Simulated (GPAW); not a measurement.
# Dielectric function and optical constants of Hf

Aim: the dielectric function of Hf, and the optical constants that follow from it.

Calculated with GPAW 26.7.0; DFT, PBE, plane-wave PAW (GPAW data sets), scalar-relativistic, RPA, optical limit.

## 1. Starting point

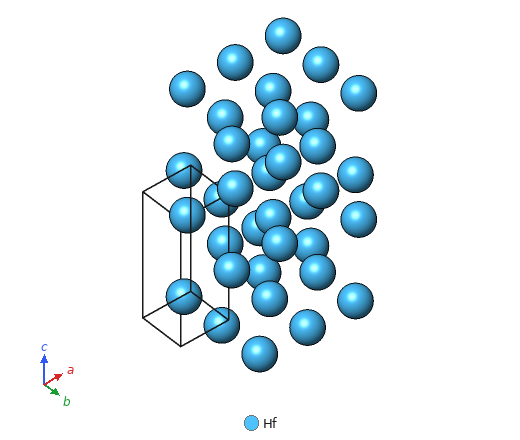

The cell as given, from a free direction (hafnium blue). 3×3×2 cells are drawn.

## 2. Ground state

First the ground state: is it a metal or has it a gap?

This step: DFT, PBE, plane-wave PAW (GPAW data sets), scalar-relativistic, ground state (GPAW 26.7.0).

gs.py reads:

```python
from ase import Atoms
from ase.dft.bandgap import bandgap
from gpaw import GPAW, PW, FermiDirac

atoms = Atoms(['Hf', 'Hf'],
              cell=[[3.196700000000, 0.000000000000, 0.000000000000],
                    [-1.598350000000, 2.768423408300, 0.000000000000],
                    [0.000000000000, 0.000000000000, 5.057800000000]],
              scaled_positions=[[0.666666666700, 0.333333333300, 0.750000000000],
                                [0.333333333300, 0.666666666700, 0.250000000000]],
              pbc=[True, True, True])
atoms.calc = GPAW(mode=PW(500), xc='PBE', kpts={'size': (9, 9, 5), 'gamma': True},
                  occupations=FermiDirac(0.05), maxiter=150, txt='gs.txt')
print('energy (eV)', atoms.get_potential_energy())
print('Fermi level (eV)', atoms.calc.get_fermi_level())
print('valence electrons', atoms.calc.get_number_of_electrons())
print('gap (eV)', bandgap(atoms.calc, output=None)[0])
print('direct gap (eV)', bandgap(atoms.calc, direct=True, output=None)[0])
atoms.calc.write('gs.gpw')
```

Launch:

```sh
$ OMP_NUM_THREADS=1 python gs.py
```

Numbers of over 12 decimals in the logs are rounded to 6 here.

What it wrote:

```text
__  _  _
 | _ |_)|_||  |
 |__||  | ||/\| - 26.7.0

Versions:
  Python: 3.12.14
  ASE:    3.29.0
  Numpy:  2.5.5
  Scipy:  1.18.1
  Libxc:  7.0.0

Input parameters:
  mode=PW(ecut=500.0),
  kpts=MonkhorstPack(size=(9, 9, 5), gamma=True),
  maxiter=150,
  occupations=Occupations(name='fermi-dirac', width=0.05, fixmagmom=False),
  xc=XC(name='PBE')

Diagonalizing LCAO Hamiltonian
Converting LCAO to pw mode

           Hf

        Hf

Atoms  # Å, Bohr magnetons
|   | symbol |         x |        y |        z |    initial magnetic moments |
| 0 |     Hf |  1.598350 | 0.922808 | 3.793350 | ( 0.0000,  0.0000,  0.0000) |
| 1 |     Hf | -0.000000 | 1.845616 | 1.264450 | ( 0.0000,  0.0000,  0.0000) |

Unit cell  # Å
| periodic |         x |        y |        z |  lengths |     angles |
|      yes |  3.196700 | 0.000000 | 0.000000 | 3.196700 |  90.000000 |
|      yes | -1.598350 | 2.768423 | 0.000000 | 3.196700 |  90.000000 |
|      yes |  0.000000 | 0.000000 | 5.057800 | 5.057800 | 120.000000 |

Number of symmetries: 12
Symmetry operations  # r_c * U_cc + t_c -> r_c
|    | kind |            matrix            |
|  0 |  σ   |  1, 1, 0,  0,-1, 0,  0, 0, 1 |
|  1 |  S6  |  1, 1, 0, -1, 0, 0,  0, 0,-1 |
|  2 |  E   |  1, 0, 0,  0, 1, 0,  0, 0, 1 |
|  3 |  C2  |  1, 0, 0, -1,-1, 0,  0, 0,-1 |
|  4 |  C2  |  0, 1, 0,  1, 0, 0,  0, 0,-1 |
|  5 |  C3  |  0, 1, 0, -1,-1, 0,  0, 0, 1 |
|  6 |  S6  |  0,-1, 0,  1, 1, 0,  0, 0,-1 |
|  7 |  σ   |  0,-1, 0, -1, 0, 0,  0, 0, 1 |
|  8 |  σ   | -1, 0, 0,  1, 1, 0,  0, 0, 1 |
|  9 |  i   | -1, 0, 0,  0,-1, 0,  0, 0,-1 |
| 10 |  C3  | -1,-1, 0,  1, 0, 0,  0, 0, 1 |
| 11 |  C2  | -1,-1, 0,  0, 1, 0,  0, 0,-1 |

BZ-sampling:
  Number of BZ points: 405
  Number of IBZ points: 50

  Monkhorst-Pack size: [9, 9, 5]
  Monkhorst-Pack shift: [0, 0, 0]

K-points  # in reciprocal-cell coordinates
|     |                                coordinates |     weight |
|   0 | (  0.00000000,   0.00000000,   0.00000000) | 0.00246914 |
|   1 | (  0.00000000,   0.00000000,   0.20000000) | 0.00493827 |
|   2 | (  0.00000000,   0.00000000,   0.40000000) | 0.00493827 |
|   3 | (  0.11111111,   0.00000000,  -0.40000000) | 0.01481481 |
|   4 | (  0.11111111,   0.00000000,  -0.20000000) | 0.01481481 |
|   5 | (  0.11111111,   0.00000000,   0.00000000) | 0.01481481 |
|   6 | (  0.11111111,   0.00000000,   0.20000000) | 0.01481481 |
|   7 | (  0.11111111,   0.00000000,   0.40000000) | 0.01481481 |
|   8 | (  0.22222222,  -0.11111111,   0.00000000) | 0.01481481 |
|   9 | (  0.22222222,  -0.11111111,   0.20000000) | 0.02962963 |
| ... |                                            |            |
|  49 | (  0.44444444,   0.44444444,   0.40000000) | 0.02962963 |

Plane wave coefficients: 1158
Cutoff: 500.0 eV

Spin-components: 1 (collinear spins)
Bands:           19
Projectors:      12
Spin-degeneracy: 2
Datatype:        complex128

Parallelization:
  kpt:    1
  domain: 1
  band:   1

Density:
  Valence electrons: 24.0
  Components: 1
  Grid points: [18 18 27]
  Charge: 0.0  # |e|

Potential:
  Grid points: [18 18 27]

species:
  Hf:
    name:    Hafnium
    id:
    Z:       72.0
    valence: 12
    core:    60
    charge:  0.0  # [|e|]
    compensation charges:
      type: gauss
      rc: 0.41  # [Å]
      lmax: 2
    cutoffs:
      filter: 2.36  # [Å]
      core: 4.02  # [Å]
    projectors
    | kind |    occ | energy [eV] | rcut [Å] |
    |   5s |  2.000 |     -66.831 |    1.397 |
    |   6s |  2.000 |      -5.097 |    1.397 |
    |   5p |  6.000 |     -35.599 |    1.307 |
    |   6p |  0.000 |      -1.401 |    1.307 |
    |   5d |  2.000 |      -2.699 |    1.334 |
    |    d |        |      24.513 |    1.334 |

    Using partial waves for Hf as LCAO basis

Reference energy: -819772.230551  # eV

eigensolver:
  PPCG
  Converge bands: occupied
  niter=2

density mixing:
  MSR1-Mixer
  Pratt-step length: 0.05
  Maximum mixing coefficient: 0.75
  Old densities: 10
  SVD Regularization: 0.005
  Good broyden scale: 1.0
  Trust region scale: 1.0
  Backstep threshold: 4.0
  History deletion threshold: 6.0
  Fourier metric: weight=20.0, sigma=0.015

occupation numbers:
  Fermi-Dirac:
    width: 0.0500  # eV

poisson solver:
  ecut: 4000.0  # eV

xc functional:
  name: PBE with 2 nearest neighbor stencil

convergence criteria:
- Maximum [total energy] change in last 3 cyles: 0.0005 eV / valence electron
- Maximum integral of absolute [dens]ity change: 0.0001 electrons / valence electron
- Maximum integral of absolute [eigenst]ate change: 4e-08 eV^2 / valence electron
maximum number of iterations: 150

SCF iterations
|iter     |      energy | eigst |  dens |
|iter:   1||  -15.248767 | -0.10 |       |
|iter:   2||  -15.215131 | -2.55 | -1.27 |
|iter:   3||  -15.024890 | -1.36 | -1.30 |
|iter:   4||  -15.033506 | -2.81 | -1.94 |
|iter:   5||  -15.035721c| -3.99 | -2.35 |
|iter:   6||  -15.035736c| -5.54 | -3.44 |
|iter:   7||  -15.035738c| -6.60 | -4.00 |
|iter:   8||  -15.035738c| -7.40c| -4.44c|

Converged in 8 steps
SCF loop duration: 18.794 s (2.349 s/step)
Energy contributions relative to reference atoms: (reference = -819772.230551)

Energy contributions:
  Kinetic:          14.429521
  Coulomb:         -13.865625
  Zero:             -0.980641
  External:          0.000000
  Xc:              -14.613835
  Entropy:          -0.010317
  Spinorbit:         0.000000
  ----------------------------
  Free energy:     -15.040896
  Extrapolated:    -15.035738

dipole moment: (-0.000013, -0.000023, -0.000042)  # |e|*Ang

Fermi level: 9.982
Eigenvalues  # (at kpt = [0.000, 0.000, 0.000])
| band index |      eig [eV] | occ [0-2] |
|          0 |       -51.810 |     2.000 |
|        ... |               |           |
|          2 |       -21.141 |     2.000 |
|          3 |       -20.394 |     2.000 |
|          4 |       -20.394 |     2.000 |
|          5 |       -20.281 |     2.000 |
|          6 |       -20.267 |     2.000 |
|          7 |       -20.267 |     2.000 |
|          8 |         2.620 |     2.000 |
|          9 |         6.283 |     2.000 |
|         10 |        10.572 |     0.000 |
|         11 |        11.153 |     0.000 |
|         12 |        11.153 |     0.000 |
|         13 |        11.425 |     0.000 |
|         14 |        11.972 |     0.000 |
|         15 |        11.972 |     0.000 |
|         16 |        12.602 |     0.000 |
|         17 |        12.602 |     0.000 |
|         18 |        15.289 |     0.000 |

No gap
No difference between direct/indirect transitions

--- standard output ---
energy (eV) -15.035738
Fermi level (eV) 9.982315
valence electrons 24.0
gap (eV) 0.0
direct gap (eV) 0.0
```

Wall time 21 s (1 thread of Arm Neoverse V1, shared host); peak memory 0.15 GiB.

Read-outs, printed or worked out from the files:

| Quantity | Value |
| --- | --- |
| energy | -15.04 eV |
| Fermi energy | 9.982 eV |
| electrons | 24 |

There are states at the Fermi level within the smearing, so the occupations stay smeared and the carriers get a Drude term.

## 3. Bands for the response

The response needs many more empty bands than the density does.

This step: DFT, PBE, plane-wave PAW (GPAW data sets), scalar-relativistic, bands at fixed density (GPAW 26.7.0).

nscf.py reads:

```python
from ase.dft.bandgap import bandgap
from gpaw import GPAW, FermiDirac

calc = GPAW('gs.gpw').fixed_density(kpts={'size': (18, 18, 9), 'gamma': True}, nbands=41, convergence={'bands': 35},
                                    occupations=FermiDirac(0.05), txt='nscf.txt')
print('gap (eV)', bandgap(calc, output=None)[0])
print('direct gap (eV)', bandgap(calc, direct=True, output=None)[0])
print('top band over the Fermi level (eV)', min(calc.get_eigenvalues(kpt=k)[34] for k in range(len(calc.get_ibz_k_points()))) - calc.get_fermi_level())
calc.write('full.gpw', mode='all')
```

Launch:

```sh
$ OMP_NUM_THREADS=1 python nscf.py
```

What it wrote:

```text
Diagonalizing LCAO Hamiltonian
Converting LCAO to pw mode
convergence criteria:
- Maximum integral of absolute [eigenst]ate change: 4e-08 eV^2 / valence electron
maximum number of iterations: 150

SCF iterations
|iter     |      energy | eigst |  dens |
|iter:   1||             | +3.16 |       |
|iter:   2||             | +1.60 |       |
|iter:   3||             | +0.67 |       |
|iter:   4||             | -0.28 |       |
|iter:   5||             | -1.08 |       |
|iter:   6||             | -1.93 |       |
|iter:   7||             | -2.65 |       |
|iter:   8||             | -3.43 |       |
|iter:   9||             | -4.17 |       |
|iter:  10||             | -5.03 |       |
|iter:  11||             | -5.86 |       |
|iter:  12||             | -6.71 |       |
|iter:  13||             | -7.41c|       |
SCF steps: 13
  __  _  _
 | _ |_)|_||  |
 |__||  | ||/\| - 26.7.0

Versions:
  Python: 3.12.14
  ASE:    3.29.0
  Numpy:  2.5.5
  Scipy:  1.18.1
  Libxc:  7.0.0

Input parameters:
  mode=PW(ecut=500.0),
  convergence={'bands': 35},
  gpts=array([18, 18, 27]),
  kpts=MonkhorstPack(size=(18, 18, 9), gamma=True),
  maxiter=150,
  nbands=41,
  occupations=Occupations(name='fermi-dirac', width=0.05, fixmagmom=False),
  parallel={},
  xc=XC(name='PBE')

--- standard output ---
gap (eV) 0.0
direct gap (eV) 0.0
top band over the Fermi level (eV) 25.147001
```

Wall time 5.6 min (1 thread); peak memory 0.43 GiB.

## 4. Dielectric function, RPA

Local fields let the induced charge screen the field inside the cell, which as a rule lowers ε, most along directions where the density is uneven.

This step: DFT, PBE, plane-wave PAW (GPAW data sets), scalar-relativistic, RPA, optical limit (GPAW 26.7.0).

df.py reads:

```python
from gpaw.response.df import DielectricFunction

df = DielectricFunction('full.gpw', frequencies={'type': 'nonlinear', 'domega0': 0.03, 'omega2': 8},
                        ecut=50,
                        eta=0.15,
                        nbands=35,
                        rate=0.05,
                        txt='df.txt')
for direction in ['x', 'z']:
    df.get_dielectric_function(xc='RPA', direction=direction, filename=f'df_{direction}.csv')
```

Launch:

```sh
$ OMP_NUM_THREADS=1 python df.py
```

What it wrote:

```text
Using integrator: PointIntegrator
NonLinearFrequencyDescriptor(from 0.000 to 90.926 eV, 532 points)
Nonperiodic BCs:  [False False False]
Using integrator: PointIntegrator
NonLinearFrequencyDescriptor(from 0.000 to 90.926 eV, 532 points)
Nonperiodic BCs:  [False False False]
Using integrator: PointIntegrator

Calculating chi0 body with:
    Ground state adapter containing:
    Number of spins: 1
    Number of kpoints: 2916
    Number of irreducible kpoints: 293
    Number of completely occupied states: 10
    Number of partially occupied states: 14

    Linear response parametrization:
    q_c: [0.0, 0.0, 0.0]
    Number of frequency points: 532
    Planewave cutoff: 50.0
    Number of bands: 35
    Number of planewaves: 35
    Broadening (eta): 0.15

Integrating chi0 body.

Symmetries of q_c:
    Direct symmetries (Uq -> q): 12
    Indirect symmetries (TUq -> q): 0
In total 12 allowed symmetries.

293 groups of equivalent kpoints. 89.951989% reduction.

Integral kind: spectral function

Calculating chi0 optical extensions with:
    Ground state adapter containing:
    Number of spins: 1
    Number of kpoints: 2916
    Number of irreducible kpoints: 293
    Number of completely occupied states: 10
    Number of partially occupied states: 14

    Linear response parametrization:
    Number of frequency points: 532
    Planewave cutoff: 50.0
    Number of bands: 35
    Number of planewaves: 35
    Broadening (eta): 0.15
Integrating chi0 head and wings.

Symmetries of q_c:
    Direct symmetries (Uq -> q): 12
    Indirect symmetries (TUq -> q): 0
In total 12 allowed symmetries.

293 groups of equivalent kpoints. 89.951989% reduction.

Integral kind: spectral function wings

Calculating drude chi0 with:
    Number of frequency points:532
    Plasma frequency decay rate: 0.05 eV

    Ground state adapter containing:
    Number of spins: 1
    Number of kpoints: 2916
    Number of irreducible kpoints: 293
    Number of completely occupied states: 10
    Number of partially occupied states: 14

Symmetries of q_c:
    Direct symmetries (Uq -> q): 12
    Indirect symmetries (TUq -> q): 0
In total 12 allowed symmetries.

293 groups of equivalent kpoints. 89.951989% reduction.

Integral kind: intraband
Plasma frequency:
[[3.5 -0.j 0.  +0.j 0.  +0.j]
 [0.  +0.j 3.5 -0.j 0.  +0.j]
 [0.  +0.j 0.  +0.j 3.84-0.j]]
```

It took 58 s on 1 thread; peak memory 0.24 GiB.

The Im ε has structure finer than the step of the table below, so its rows give means over 1 eV, whole bins alone (the curve runs from 0.305 to 14.0 eV). Peaks (eV: height): E ∥ x 0.9: 26.8; E ∥ z 0.8: 49.7, 1.7: 34.2.

Sum at mesh points, not converged in k. Table of Im ε by photon energy; means over each step:

| photon energy (eV) | E ∥ x | E ∥ z |
| --- | --- | --- |
| 1 | 23.9 | 37.5 |
| 2 | 20.1 | 26.7 |
| 3 | 14.9 | 13.4 |
| 4 | 8.68 | 9.35 |
| 5 | 6.70 | 6.11 |
| 6 | 5.63 | 5.42 |
| 7 | 4.13 | 3.93 |
| 8 | 3.45 | 2.24 |
| 9 | 3.68 | 2.96 |
| 10 | 4.08 | 4.28 |
| 11 | 1.74 | 1.99 |
| 12 | 1.04 | 1.10 |
| 13 | 0.865 | 0.652 |

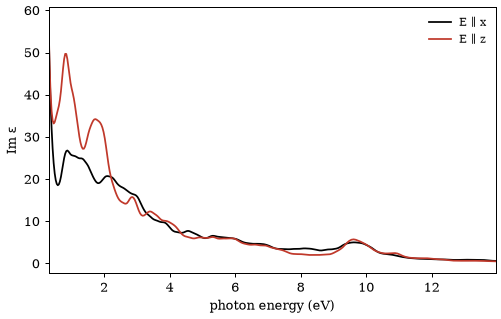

Im ε against photon energy.

Values under 1 per cm are given as 1; sum at mesh points, not converged in k. Absorption coefficient against photon energy:

| photon energy (eV) | E ∥ x (1/cm) | E ∥ z (1/cm) |
| --- | --- | --- |
| 1.01 | 3.0e5 | 4.4e5 |
| 1.99 | 5.5e5 | 8.8e5 |
| 3.02 | 9.3e5 | 9.5e5 |
| 3.98 | 9.9e5 | 1.1e6 |
| 4.98 | 1.0e6 | 1.0e6 |
| 6.02 | 1.2e6 | 1.3e6 |
| 6.99 | 1.3e6 | 1.3e6 |
| 8.03 | 1.2e6 | 1.1e6 |
| 9.02 | 1.2e6 | 8.4e5 |
| 10.03 | 2.0e6 | 2.0e6 |
| 11.03 | 1.8e6 | 1.9e6 |
| 12.02 | 1.5e6 | 1.6e6 |
| 13.00 | 1.3e6 | 1.3e6 |

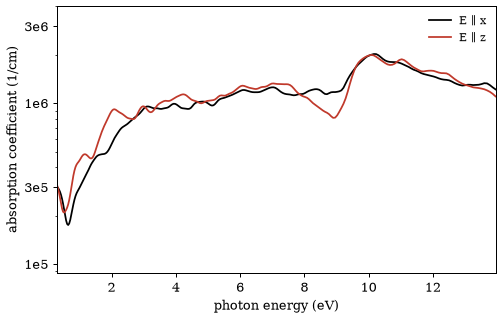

Absorption coefficient, plotted against photon energy.

Sum at mesh points, not converged in k. Reflectivity at normal incidence against photon energy; read off at these points:

| photon energy (eV) | E ∥ x (%) | E ∥ z (%) |
| --- | --- | --- |
| 0.50 | 71.3 | 62.3 |
| 0.88 | 54.0 | 64.7 |
| 1.00 | 53.4 | 63.4 |
| 1.50 | 52.8 | 56.6 |
| 2.00 | 50.0 | 64.7 |
| 2.10 | 51.0 | 65.4 |
| 2.50 | 51.3 | 56.4 |
| 3.00 | 53.1 | 56.3 |
| 3.10 | 53.8 | 54.2 |
| 3.50 | 49.2 | 51.9 |
| 4.00 | 48.0 | 52.1 |
| 4.50 | 40.8 | 49.6 |
| 5.00 | 40.1 | 42.4 |
| 5.50 | 38.9 | 41.7 |
| 6.00 | 40.6 | 44.8 |
| 6.12 | 41.3 | 46.1 |
| 6.50 | 38.1 | 42.3 |
| 7.00 | 39.6 | 44.5 |
| 7.50 | 33.0 | 46.3 |
| 8.00 | 29.6 | 36.4 |
| 8.50 | 29.9 | 23.6 |
| 9.00 | 25.0 | 15.0 |
| 9.50 | 32.7 | 29.8 |
| 10.00 | 45.6 | 45.5 |
| 10.50 | 53.7 | 49.7 |
| 11.00 | 56.1 | 52.5 |
| 11.25 | 57.1 | 58.2 |
| 11.50 | 55.4 | 55.5 |
| 12.00 | 51.0 | 53.8 |
| 12.50 | 48.1 | 58.9 |
| 12.59 | 47.9 | 59.4 |
| 13.00 | 41.1 | 52.4 |
| 13.50 | 41.0 | 47.7 |
| 13.77 | 46.3 | 47.7 |

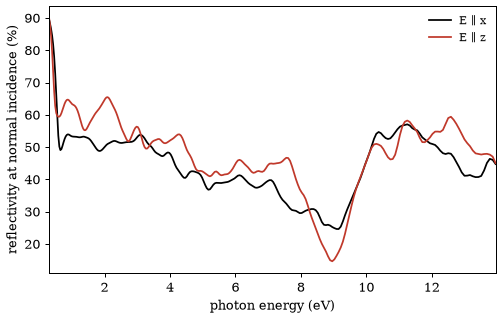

Reflectivity at normal incidence, plotted against photon energy.

The loss function −Im 1/ε at q → 0 has structure finer than the step of the table below, so its rows give means over 1 eV, whole bins alone (the curve runs from 0.305 to 14.0 eV). Peaks (eV: height): E ∥ x 8.6: 0.321; E ∥ z 8.6: 0.491.

Sum at mesh points, not converged in k. Loss function −Im 1/ε at q → 0 against energy loss; means over each step:

| energy loss (eV) | E ∥ x | E ∥ z |
| --- | --- | --- |
| 1 | 0.0368 | 0.0262 |
| 2 | 0.0474 | 0.0368 |
| 3 | 0.0666 | 0.0705 |
| 4 | 0.111 | 0.0912 |
| 5 | 0.145 | 0.146 |
| 6 | 0.167 | 0.159 |
| 7 | 0.220 | 0.195 |
| 8 | 0.280 | 0.354 |
| 9 | 0.276 | 0.348 |
| 10 | 0.179 | 0.179 |
| 11 | 0.227 | 0.230 |
| 12 | 0.388 | 0.321 |
| 13 | 0.621 | 0.535 |

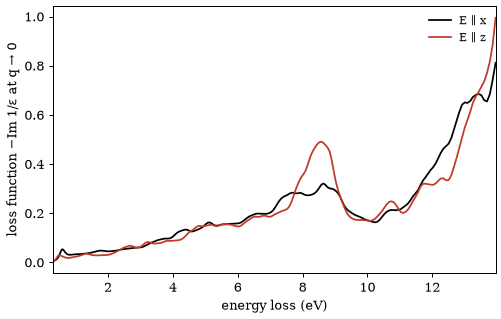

Loss function −Im 1/ε at q → 0 against energy loss.

The Im ε, E ∥ x has structure finer than the step of the table below, so its rows give means over 1 eV, whole bins alone (the curve runs from 0.305 to 14.0 eV). Peaks (eV: height): without local fields 0.9: 27.4; with local fields 0.9: 26.8.

Sum at mesh points, not converged in k. Im ε, E ∥ x against photon energy; means over each step:

| photon energy (eV) | without local fields | with local fields |
| --- | --- | --- |
| 1 | 24.5 | 23.9 |
| 2 | 20.8 | 20.1 |
| 3 | 14.7 | 14.9 |
| 4 | 8.79 | 8.68 |
| 5 | 6.71 | 6.70 |
| 6 | 5.60 | 5.63 |
| 7 | 4.06 | 4.13 |
| 8 | 3.37 | 3.45 |
| 9 | 3.62 | 3.68 |
| 10 | 4.00 | 4.08 |
| 11 | 1.60 | 1.74 |
| 12 | 0.952 | 1.04 |
| 13 | 0.814 | 0.865 |

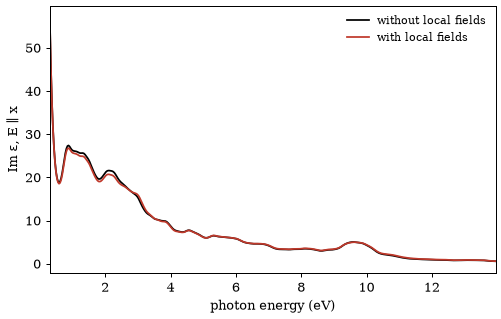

Im ε, E ∥ x against photon energy.

At chosen wavelengths:

| wavelength (nm) | n x | k x | R (%) x | 1/α x | n z | k z | R (%) z | 1/α z |
| --- | --- | --- | --- | --- | --- | --- | --- | --- |
| 800 | 3.77 | 2.987 | 52.4 | 21 nm | 4.55 | 3.474 | 57.5 | 18 nm |
| 633 | 3.69 | 2.694 | 49.5 | 19 nm | 3.67 | 4.348 | 63.9 | 12 nm |
| 532 | 3.29 | 2.991 | 51.9 | 14 nm | 2.39 | 3.634 | 61.3 | 12 nm |
| 450 | 2.87 | 2.953 | 51.6 | 12 nm | 2.54 | 2.936 | 52.0 | 12 nm |
| 365 | 2.08 | 2.702 | 50.5 | 11 nm | 2.22 | 2.773 | 50.8 | 10 nm |
| 248 | 1.57 | 1.970 | 40.1 | 10 nm | 1.50 | 2.042 | 42.4 | 9.7 nm |
| 193 | 1.32 | 1.798 | 38.7 | 8.5 nm | 1.18 | 1.891 | 43.3 | 8.1 nm |

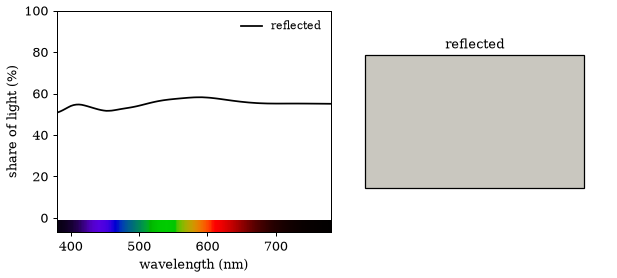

Light reflected across the visible range, with the colour that it makes of daylight (sRGB).

A polished face would reflect 57 % of daylight and look light grey (CIE x = 0.320, y = 0.339 under D65).

## 5. Summary of results

At this level (PBE, RPA) Hf is a metal. The mesh is too coarse to trust the carriers' weight, the reflectivity or the colour to better than tens of per cent. A polished face would reflect 57 % of daylight and look light grey (CIE x = 0.320, y = 0.339 under D65). The carriers' damping of 0.05 eV is typed, not computed; it shapes the response at the lowest energies. Spin-orbit coupling is left out although heavy atoms are present. In this version of GPAW the matrix elements of the optical limit are incomplete, which can lower ε − 1 by up to a tenth where first-row anions or d states rule, and shift it by more in d metals. GPAW's carrier term has the form −ωp²/(ω + i·rate)², which damps like twice the rate and fails at low energy, so the curves leave the lowest energies out. The sum runs over mesh points 0.14 Å⁻¹ apart with no interpolation, so peaks are partly noise of the mesh, and the Drude plasma energy, a sum over the Fermi surface, isn't converged.

[Machine, clock and banner lines and Python warnings are left out of the logs.]

[Logs are printed without paths, hosts, clocks, repeated set-up lines and the standing remarks that a program may print on its own settings, such as how far it seeks lower states.]

[Hosts, paths, dates, database ids (printed as entryN), source tags and the programs' standing remarks are cut or masked in the printed files.]
